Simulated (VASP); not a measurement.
# Ti2InC under strain, part 3 of 4

How does the pressure of Ti2InC answer to a change of volume? The bands are shown for each cell. All runs use r2SCAN. Left out of this account: 1 further run (fields: a reference on another mesh). The start is a computed cell from the Materials Project.

VASP 6.6.1; r2SCAN; plane waves and PAW (Ti_sv, In_d, C).

Still holding for the runs below: Spin-orbit coupling is off here; with elements this heavy it splits and shifts levels by tenths of an eV or more.

So far, pressure (GPa): step 2 (bands, cell as listed) 0.0530; step 3 (cell volume +4.0 %) -5.65; step 4 (cell volume +8.0 %) -10.3.

**5. Bands, sheared, principal strains -2.9, +1.0, +1.9 %**

The cell is sheared at fixed volume, which lowers its symmetry.

Input file INCAR:

```
SYSTEM = Ti2InC
PREC = Accurate
ENCUT = 520
EDIFF = 1E-06
NELM = 100
ISMEAR = -1
SIGMA = 0.05
LREAL = .FALSE.
ALGO = Normal
METAGGA = R2SCAN
LASPH = .TRUE.
NBANDS = 62
LORBIT = 11
LWAVE = .FALSE.
LCHARG = .FALSE.
KPAR = 8
```

Input file POSCAR:

```
Ti2InC
1.0
    3.1892340000     -0.0143010000      0.0167940000
   -1.6070020000      2.6608960000      0.0287210000
    0.0756810000      0.1931500000     14.2195370000
Ti In C
4 2 2
Direct
    0.6666666700      0.3333333300      0.5787604700
    0.6666666700      0.3333333300      0.9212395300
    0.3333333300      0.6666666700      0.0787604700
    0.3333333300      0.6666666700      0.4212395300
    0.6666666700      0.3333333300      0.2500000000
    0.3333333300      0.6666666700      0.7500000000
    0.0000000000      0.0000000000      0.5000000000
    0.0000000000      0.0000000000      0.0000000000
```

Input file KPOINTS:

```
Automatic mesh
0
Gamma
11 11 3
0 0 0
```

Input file KPOINTS_OPT:

```
Line mode
12
Line-mode
Reciprocal
 -0.50000000   0.50000000   0.00000000 X
  0.00000000   0.00000000   0.00000000 GAMMA

  0.00000000   0.00000000   0.00000000 GAMMA
  0.00000000   0.00000000   0.50000000 Y

 -0.50000000   0.50000000   0.50000000 L
  0.00000000   0.00000000   0.00000000 GAMMA

  0.00000000   0.00000000   0.00000000 GAMMA
  0.50000000   0.00000000   0.00000000 Z

  0.00000000   0.50000000   0.00000000 N
  0.00000000   0.00000000   0.00000000 GAMMA

  0.00000000   0.00000000   0.00000000 GAMMA
  0.50000000   0.00000000   0.50000000 M

  0.00000000   0.50000000   0.50000000 R
  0.00000000   0.00000000   0.00000000 GAMMA
```

The projector-augmented-wave data sets are Ti_sv, In_d and C (PBE family, release 64).

Launch:

```
> mpirun -np 8 vasp_std
```

The program printed:

```text
[... set-up lines as in an earlier step ...]
 entering main loop
       N       E                     dE             d eps       ncg     rms          rms(c)
DAV:   1     0.107136587091E+04    0.10714E+04   -0.38393E+04 22642   0.182E+03
DAV:   2     0.397006131353E+02   -0.10317E+04   -0.98371E+03 22568   0.554E+02
DAV:   3    -0.131292423492E+03   -0.17099E+03   -0.16232E+03 26588   0.207E+02
DAV:   4    -0.155495004166E+03   -0.24203E+02   -0.23808E+02 37248   0.684E+01
DAV:   5    -0.157136384331E+03   -0.16414E+01   -0.16360E+01 34406   0.149E+01    0.325E+01
DAV:   6    -0.122162073077E+03    0.34974E+02   -0.59186E+01 29942   0.597E+01    0.853E+00
DAV:   7    -0.123008304152E+03   -0.84623E+00   -0.70809E+00 27418   0.133E+01    0.580E+00
DAV:   8    -0.123056348534E+03   -0.48044E-01   -0.75973E-01 34154   0.432E+00    0.272E+00
DAV:   9    -0.123159940304E+03   -0.10359E+00   -0.72926E-01 33778   0.285E+00    0.209E+00
DAV:  10    -0.123089028006E+03    0.70912E-01   -0.61660E-01 33472   0.232E+00    0.109E+00
DAV:  11    -0.123091045608E+03   -0.20176E-02   -0.61004E-02 29894   0.104E+00    0.188E-01
DAV:  12    -0.123092132474E+03   -0.10869E-02   -0.83125E-03 33536   0.400E-01    0.145E-01
DAV:  13    -0.123092314222E+03   -0.18175E-03   -0.57725E-04 33406   0.118E-01    0.102E-01
DAV:  14    -0.123092288175E+03    0.26047E-04   -0.22283E-04 32368   0.789E-02    0.278E-02
DAV:  15    -0.123092277565E+03    0.10610E-04   -0.19665E-05 28740   0.277E-02    0.156E-02
DAV:  16    -0.123092279769E+03   -0.22036E-05   -0.45822E-06 24206   0.136E-02    0.550E-03
DAV:  17    -0.123092279058E+03    0.71087E-06   -0.91881E-07 14074   0.654E-03
   1 F= -.12309228E+03 E0= -.12308253E+03  d E =-.194935E-01
 Start KPOINTS_OPT (optional k-point list driver)
k-point batch [1-84\84]
       N       E                     dE             ncg
DAV:   1     0.279595183868E+05   -0.85419E+05    10474
DAV:   2    -0.583501671796E+05   -0.86310E+05    10416
DAV:   3    -0.723891001018E+05   -0.14039E+05    12254
DAV:   4    -0.745234687438E+05   -0.21344E+04    15572
DAV:   5    -0.746432484113E+05   -0.11978E+03    15092
DAV:   6    -0.746474551822E+05   -0.42068E+01    15760
DAV:   7    -0.746476130045E+05   -0.15782E+00    15538
DAV:   8    -0.746476189710E+05   -0.59665E-02    15654
DAV:   9    -0.746476193319E+05   -0.36090E-03    13836
DAV:  10    -0.746476193416E+05   -0.96340E-05     9608
DAV:  11    -0.746476193428E+05   -0.11791E-05     7260
DAV:  12    -0.746476193433E+05   -0.57930E-06     6488
```

Wall time 6.7 min (8 MPI ranks of Intel Xeon 6975P-C (Granite Rapids), shared host); peak memory 13 GiB.

From OUTCAR (step 5):

```text
   k-points           NKPTS =    182   k-points in BZ     NKDIM =    182   number of bands    NBANDS=     62

   ENCUT  =  520.0 eV  38.22 Ry    6.18 a.u.   5.93  5.78 26.44*2*pi/ulx,y,z

   NELECT =      82.0000    total number of electrons

 E-fermi :   9.0141

 k-point     1 :       0.0000    0.0000    0.0000
  band No.  band energies     occupation
    ...
     34       6.0226      2.00000
     35       6.0825      2.00000
     36       6.3159      2.00000
     37       6.4155      2.00000
     38       6.9362      2.00000
     39       9.5753      0.00003
     40       9.6061      0.00001
     41       9.6311      0.00001
     42       9.7469      0.00000
     43       9.9525      0.00000
    ...

  Total       -2.7518437      4.2577954     -0.7704733      0.8253233     -2.7793478     -1.0161173
  in kB      -36.6443742     56.6980778    -10.2598535     10.9902523    -37.0106268    -13.5309223
  external PRESSURE =       3.2646167 kB  Pullay stress =       0.0000000 kB

 POSITION                                       TOTAL-FORCE (eV/Angst)
 -----------------------------------------------------------------------------------
      1.63429      0.98922      8.25048        -0.096318     -0.300399     -0.017168
      1.66021      1.05537     13.12037         0.088931      0.253403      0.039280
     -0.00230      1.78438      1.14468        -0.088931     -0.253403     -0.039280
      0.02362      1.85053      6.01458         0.096318      0.300399      0.017168
      1.60941      0.92572      3.57565        -0.017257      0.060746     -0.013445
      0.04850      1.91403     10.68940         0.017257     -0.060746      0.013445
      0.03784      0.09657      7.10977         0.000000      0.000000     -0.000000
      0.00000      0.00000      0.00000         0.000000      0.000000     -0.000000
 -----------------------------------------------------------------------------------
    total drift:                                0.000000     -0.000000      0.000000

  FREE ENERGIE OF THE ION-ELECTRON SYSTEM (eV)
  ---------------------------------------------------
  free  energy   TOTEN  =      -123.0922790579 eV

  energy  without entropy=     -123.0727855915  energy(sigma->0) =     -123.08253232

[... 1 part as in an earlier step ...]

[... 14 further parts left out ...]
```

The path and its labels are those of the sheared lattice, so a letter need not mean the same point as in the unstrained cell.

Numbers from this step:

* SCF cycles: 17
* irreducible k-points: 182
* symmetry operations: 2
* free energy (TOTEN): -123.0923 eV
* energy at zero smearing: -123.0825 eV
* Fermi energy: 9.014 eV
* pressure: 0.3265 GPa

Electronic bands along the path, in eV, zero at the Fermi level; # counts the bands kept:

| point | #9 | #10 | #11 | #12 | #13 | #14 | #15 | #16 |
| --- | --- | --- | --- | --- | --- | --- | --- | --- |
| X | -2.67 | -2.55 | -1.44 | -1.34 | -1.11 | -1.10 | 1.78 | 2.03 |
| Γ | -2.60 | -2.08 | 0.56 | 0.59 | 0.62 | 0.73 | 0.94 | 0.96 |
| Y | -2.51 | -2.51 | 0.56 | 0.59 | 0.68 | 0.68 | 0.94 | 0.95 |
| jump to L | -2.67 | -2.59 | -1.39 | -1.39 | -1.11 | -1.11 | 1.90 | 1.93 |
| Γ | -2.60 | -2.08 | 0.56 | 0.59 | 0.62 | 0.73 | 0.94 | 0.96 |
| Z | -2.71 | -2.57 | -1.43 | -1.33 | -1.06 | -1.06 | 1.79 | 2.03 |
| jump to N | -2.94 | -2.50 | -1.40 | -1.31 | -0.90 | -0.90 | 1.86 | 1.96 |
| Γ | -2.60 | -2.08 | 0.56 | 0.59 | 0.62 | 0.73 | 0.94 | 0.96 |
| M | -2.80 | -2.63 | -1.40 | -1.36 | -1.06 | -1.05 | 1.89 | 1.95 |
| jump to R | -2.76 | -2.75 | -1.39 | -1.32 | -0.91 | -0.90 | 1.98 | 2.05 |
| Γ | -2.60 | -2.08 | 0.56 | 0.59 | 0.62 | 0.73 | 0.94 | 0.96 |

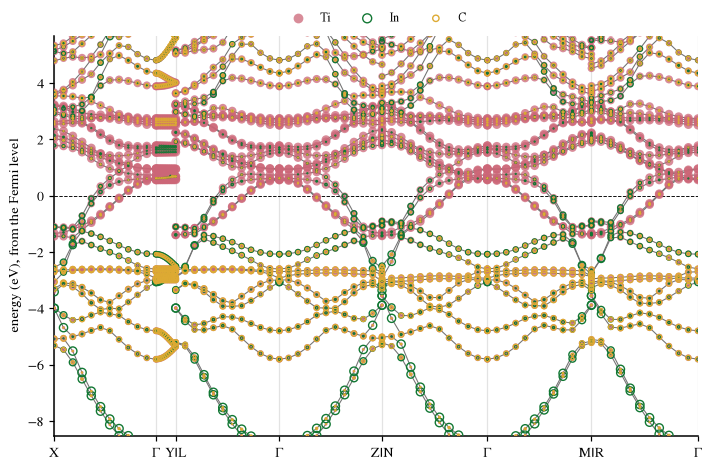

Electronic bands along the path; dots are coloured as in the legend, and their area grows with the weight.

Force by atom:

| atom | x (eV/Å) | y (eV/Å) | z (eV/Å) | size |
| --- | --- | --- | --- | --- |
| Ti1 | -0.096 | -0.300 | -0.017 | 0.316 |
| Ti2 | 0.089 | 0.253 | 0.039 | 0.271 |
| Ti3 | -0.089 | -0.253 | -0.039 | 0.271 |
| Ti4 | 0.096 | 0.300 | 0.017 | 0.316 |
| In5 | -0.017 | 0.061 | -0.013 | 0.065 |
| In6 | 0.017 | -0.061 | 0.013 | 0.065 |
| C7 | 0.000 | 0.000 | 0.000 | 0.000 |
| C8 | 0.000 | 0.000 | 0.000 | 0.000 |

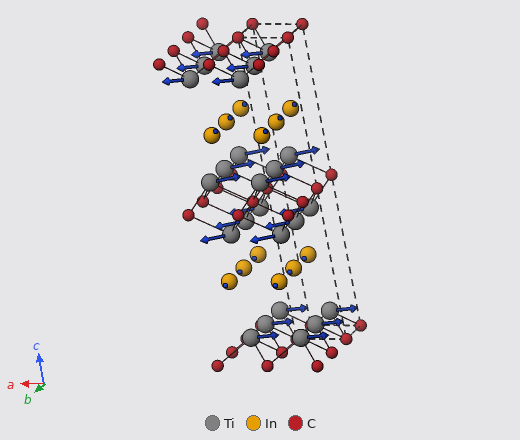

Force as arrows, the longest 0.316 eV/Å. Bonds to atoms that aren't drawn are left out. 2×3×1 cells are drawn. Some periodic images of atoms are drawn too.

 The pressure is 0.33 GPa, and the symmetry operations fall from 24 to 2.

**6. Bands, volume times 0.96**

The cell is compressed evenly, with fractional positions held.

INCAR is that of step 5.

POSCAR, as its differences from that of step 5:

```diff
@@ -2,5 +2,5 @@
 1.0
-    3.1892340000     -0.0143010000      0.0167940000
-   -1.6070020000      2.6608960000      0.0287210000
-    0.0756810000      0.1931500000     14.2195370000
+    3.0932117762      0.0000000000      0.0000000000
+   -1.5466058880      2.6787999775      0.0000000000
+    0.0000000000      0.0000000000     13.9395369377
 Ti In C
```

KPOINTS is that of step 5.

Input file KPOINTS_OPT:

```
Line mode
12
Line-mode
Reciprocal
  0.00000000   0.00000000   0.00000000 GAMMA
  0.50000000   0.00000000   0.00000000 M

  0.50000000   0.00000000   0.00000000 M
  0.33333333   0.33333333   0.00000000 K

  0.33333333   0.33333333   0.00000000 K
  0.00000000   0.00000000   0.00000000 GAMMA

  0.00000000   0.00000000   0.00000000 GAMMA
  0.00000000   0.00000000   0.50000000 A

  0.00000000   0.00000000   0.50000000 A
  0.50000000   0.00000000   0.50000000 L

  0.50000000   0.00000000   0.50000000 L
  0.33333333   0.33333333   0.50000000 H

  0.33333333   0.33333333   0.50000000 H
  0.00000000   0.00000000   0.50000000 A

  0.50000000   0.00000000   0.50000000 L
  0.50000000   0.00000000   0.00000000 M

  0.33333333   0.33333333   0.00000000 K
  0.33333333   0.33333333   0.50000000 H
```

Launch:

```
> mpirun -np 8 vasp_std
```

The program printed:

```text
[... set-up lines as in an earlier step ...]
 entering main loop
       N       E                     dE             d eps       ncg     rms          rms(c)
DAV:   1     0.108029643862E+04    0.10803E+04   -0.38393E+04  3974   0.184E+03
DAV:   2     0.441735920555E+02   -0.10361E+04   -0.98575E+03  3968   0.559E+02
DAV:   3    -0.130840656296E+03   -0.17501E+03   -0.16607E+03  4698   0.210E+02
DAV:   4    -0.155479816088E+03   -0.24639E+02   -0.24232E+02  6434   0.696E+01
DAV:   5    -0.157131840656E+03   -0.16520E+01   -0.16463E+01  6062   0.153E+01    0.342E+01
DAV:   6    -0.122078083592E+03    0.35054E+02   -0.57008E+01  5288   0.602E+01    0.855E+00
DAV:   7    -0.123005621598E+03   -0.92754E+00   -0.69936E+00  4836   0.130E+01    0.602E+00
DAV:   8    -0.123062128686E+03   -0.56507E-01   -0.67507E-01  6150   0.400E+00    0.285E+00
DAV:   9    -0.123092578670E+03   -0.30450E-01   -0.65107E-02  5530   0.134E+00    0.131E+00
DAV:  10    -0.123105944165E+03   -0.13365E-01   -0.38081E-02  5878   0.908E-01    0.244E-01
DAV:  11    -0.123106836895E+03   -0.89273E-03   -0.41771E-03  5804   0.331E-01    0.141E-01
DAV:  12    -0.123106893560E+03   -0.56664E-04   -0.59579E-04  6022   0.122E-01    0.639E-02
DAV:  13    -0.123106840914E+03    0.52646E-04   -0.75288E-05  4906   0.491E-02    0.203E-02
DAV:  14    -0.123106846661E+03   -0.57473E-05   -0.68157E-06  4980   0.162E-02    0.696E-03
DAV:  15    -0.123106847195E+03   -0.53354E-06   -0.14933E-06  3222   0.835E-03
   1 F= -.12310685E+03 E0= -.12309689E+03  d E =-.199132E-01
 Start KPOINTS_OPT (optional k-point list driver)
k-point batch [1-32\108]
       N       E                     dE             ncg
DAV:   1     0.880534906652E+04   -0.69266E+05     3968
DAV:   2    -0.238629331425E+05   -0.32668E+05     3968
DAV:   3    -0.291506264824E+05   -0.52877E+04     4528
DAV:   4    -0.299261931834E+05   -0.77557E+03     6136
DAV:   5    -0.299776611257E+05   -0.51468E+02     5910
DAV:   6    -0.299795630927E+05   -0.19020E+01     6120
DAV:   7    -0.299796259150E+05   -0.62822E-01     6012
DAV:   8    -0.299796286748E+05   -0.27598E-02     6034
DAV:   9    -0.299796288264E+05   -0.15158E-03     5398
DAV:  10    -0.299796288313E+05   -0.49734E-05     3936
DAV:  11    -0.299796288319E+05   -0.52822E-06     2826
[...]
k-point batch [97-108\108]
       N       E                     dE             ncg
DAV:   1     0.493003036630E+05   -0.39180E+05     1502
DAV:   2     0.373340085481E+05   -0.11966E+05     1488
DAV:   3     0.354028685705E+05   -0.19311E+04     1686
DAV:   4     0.351431545369E+05   -0.25971E+03     2304
DAV:   5     0.351215694809E+05   -0.21585E+02     2304
DAV:   6     0.351206527930E+05   -0.91669E+00     2376
DAV:   7     0.351206234718E+05   -0.29321E-01     2314
DAV:   8     0.351206222140E+05   -0.12578E-02     2336
DAV:   9     0.351206221603E+05   -0.53659E-04     2072
DAV:  10     0.351206221578E+05   -0.25571E-05     1616
DAV:  11     0.351206221575E+05   -0.24157E-06     1248
```

It took 3.3 min on 8 MPI ranks; peak memory 4 GiB; 21 min of CPU time.

Parts of OUTCAR (step 6):

```text
   ENCUT  =  520.0 eV  38.22 Ry    6.18 a.u.   5.75  5.75 25.92*2*pi/ulx,y,z

   NELECT =      82.0000    total number of electrons

 E-fermi :   9.4710

 k-point     1 :       0.0000    0.0000    0.0000
  band No.  band energies     occupation
    ...
     34       6.5294      2.00000
     35       6.5294      2.00000
     36       6.5461      2.00000
     37       6.5461      2.00000
     38       7.3891      2.00000
     39      10.2190      0.00000
     40      10.2485      0.00000
     41      10.2485      0.00000
     42      10.2492      0.00000
     43      10.2492      0.00000
    ...

  Total        5.0439510      5.0439510      5.2099018      0.0000000     -0.0000000     -0.0000000
  in kB       69.9653732     69.9653732     72.2673003      0.0000000     -0.0000000     -0.0000000
  external PRESSURE =      70.7326822 kB  Pullay stress =       0.0000000 kB

 POSITION                                       TOTAL-FORCE (eV/Angst)
 -----------------------------------------------------------------------------------
      1.54661      0.89293      8.06765        -0.000000      0.000000      0.405003
      1.54661      0.89293     12.84165         0.000000      0.000000     -0.405003
     -0.00000      1.78587      1.09788         0.000000      0.000000      0.405003
     -0.00000      1.78587      5.87188         0.000000      0.000000     -0.405003
      1.54661      0.89293      3.48488        -0.000000     -0.000000      0.000000
     -0.00000      1.78587     10.45465        -0.000000      0.000000      0.000000
      0.00000      0.00000      6.96977         0.000000      0.000000      0.000000
      0.00000      0.00000      0.00000         0.000000      0.000000      0.000000
 -----------------------------------------------------------------------------------
    total drift:                               -0.000022      0.000013     -0.000000

  FREE ENERGIE OF THE ION-ELECTRON SYSTEM (eV)
  ---------------------------------------------------
  free  energy   TOTEN  =      -123.1068471948 eV

  energy  without entropy=     -123.0869339929  energy(sigma->0) =     -123.09689059

[... 4 parts as in an earlier step ...]

[... 12 further parts left out ...]
```

This step gave:

```
SCF cycles              : 15
irreducible k-points    : 32
symmetry operations     : 24
free energy (TOTEN)     : -123.1068 eV
energy at zero smearing : -123.0969 eV
Fermi energy            : 9.471 eV
pressure                : 7.073 GPa
```

Electronic bands along the path, in eV, zero at the Fermi level; # counts the bands kept:

| point | #11 | #12 | #13 | #14 | #15 | #16 | #17 | #18 |
| --- | --- | --- | --- | --- | --- | --- | --- | --- |
| Γ | 0.75 | 0.78 | 0.78 | 0.78 | 0.78 | 0.88 | 1.74 | 1.74 |
| M | -1.47 | -1.39 | -1.06 | -1.05 | 1.97 | 2.19 | 2.24 | 2.50 |
| K | -1.16 | -1.10 | -1.04 | -1.04 | -0.12 | 1.29 | 1.55 | 1.55 |
| Γ | 0.75 | 0.78 | 0.78 | 0.78 | 0.78 | 0.88 | 1.74 | 1.74 |
| A | 0.78 | 0.78 | 0.78 | 0.78 | 0.82 | 0.82 | 1.77 | 1.77 |
| L | -1.43 | -1.43 | -1.05 | -1.05 | 2.11 | 2.11 | 2.32 | 2.32 |
| H | -1.26 | -1.26 | -0.93 | -0.93 | 0.55 | 0.55 | 1.39 | 1.39 |
| A | 0.78 | 0.78 | 0.78 | 0.78 | 0.82 | 0.82 | 1.77 | 1.77 |
| jump to L | -1.43 | -1.43 | -1.05 | -1.05 | 2.11 | 2.11 | 2.32 | 2.32 |
| M | -1.47 | -1.39 | -1.06 | -1.05 | 1.97 | 2.19 | 2.24 | 2.50 |
| jump to K | -1.16 | -1.10 | -1.04 | -1.04 | -0.12 | 1.29 | 1.55 | 1.55 |
| H | -1.26 | -1.26 | -0.93 | -0.93 | 0.55 | 0.55 | 1.39 | 1.39 |

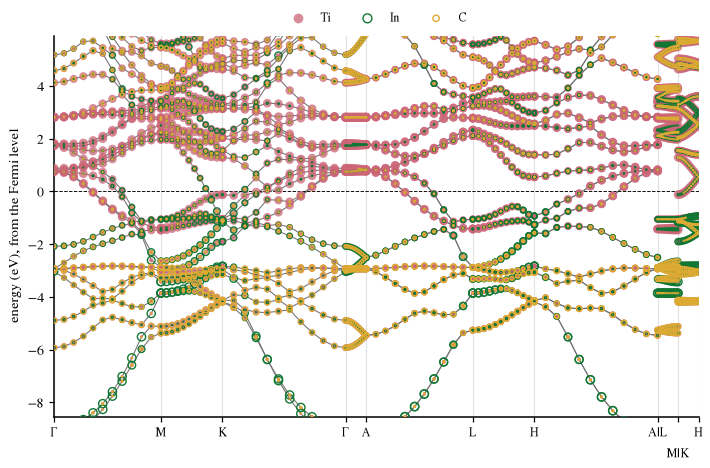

Electronic bands along the path; dots are coloured as in the legend, and their area grows with the weight.

Force by atom:

| atom | x (eV/Å) | y (eV/Å) | z (eV/Å) | size |
| --- | --- | --- | --- | --- |
| Ti1 | 0.000 | 0.000 | 0.405 | 0.405 |
| Ti2 | 0.000 | 0.000 | -0.405 | 0.405 |
| Ti3 | 0.000 | 0.000 | 0.405 | 0.405 |
| Ti4 | 0.000 | 0.000 | -0.405 | 0.405 |
| In5 | 0.000 | 0.000 | 0.000 | 0.000 |
| In6 | 0.000 | 0.000 | 0.000 | 0.000 |
| C7 | 0.000 | 0.000 | 0.000 | 0.000 |
| C8 | 0.000 | 0.000 | 0.000 | 0.000 |

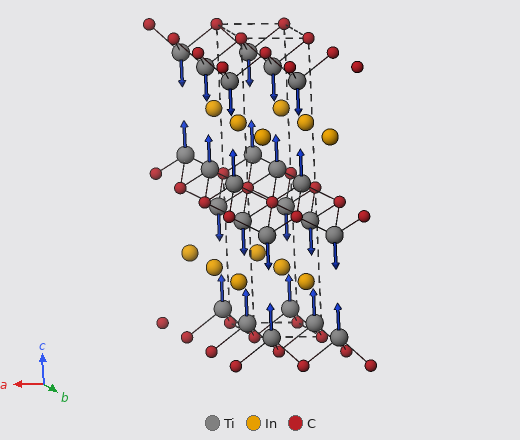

Force as arrows, the longest 0.405 eV/Å. Bonds to atoms that aren't drawn are left out. 2×3×1 cells are drawn. Some periodic images of atoms are drawn too.

 The pressure is 7.07 GPa.

(Part 3 of 4 ends here.)

[Lines on the potential files, build, host, timing and source positions are cut from VASP's logs without a mark.]

[Logs are printed without paths, hosts, clocks, repeated set-up lines and the standing remarks that a program may print on its own settings, such as how far it seeks lower states.]

[Hosts, paths, dates, database ids (printed as entryN), source tags and the programs' standing remarks are cut or masked in the printed files.]

[A measured line is paired with the nearest computed mode of its activity, which favours agreement.]

[In band tables of VASP the shares of atoms and orbitals are scaled to a sum of 1 inside the atoms' spheres.]
